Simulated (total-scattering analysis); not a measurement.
# Thermal motion in rock-salt NaF

512 atoms of rock-salt NaF were heated step by step at zero pressure. The method: classical molecular dynamics, Lennard-Jones and Coulomb ion parameters for SPC/E (Joung and Cheatham, J. Phys. Chem. B 112, 9020 (2008)), full charges. On the left stands the X-ray G(r) at three temperatures, each an average over 5.2 ps, on the right the mean square displacement along one direction. The run at 1600 K is left out, neither a sound crystal nor a full liquid.

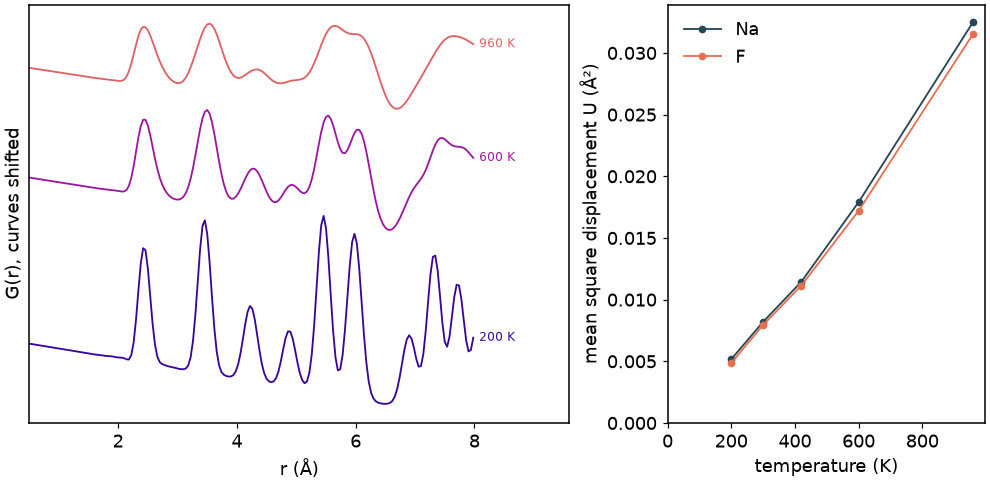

The peaks of G(r) are the distances between atoms; small ripples between them can come from the limited range of Q. Heating makes them wider and lower, since every atom swings further: U of Na grows from 0.0052 Å² at 200 K to 0.033 Å² at 960 K. Over that range T rises 4.8-fold and U between 6.3-fold (Na) and 6.5-fold (F), more than in proportion, since the vibrations aren't quite harmonic. The motion is classical, so U goes to zero with the temperature; real atoms keep their zero-point motion. None of the runs shown melted in its few picoseconds. A small perfect crystal without a surface can be heated well beyond its melting point before it melts.

Values given without a source come from calculations.

Run time: 3.6 min on 1 thread of Intel Xeon Platinum 8259CL at 2.50GHz (Skylake/Cascade Lake), shared host (LAMMPS, dynamics of 58333 steps in all, NaF, 512 atoms).
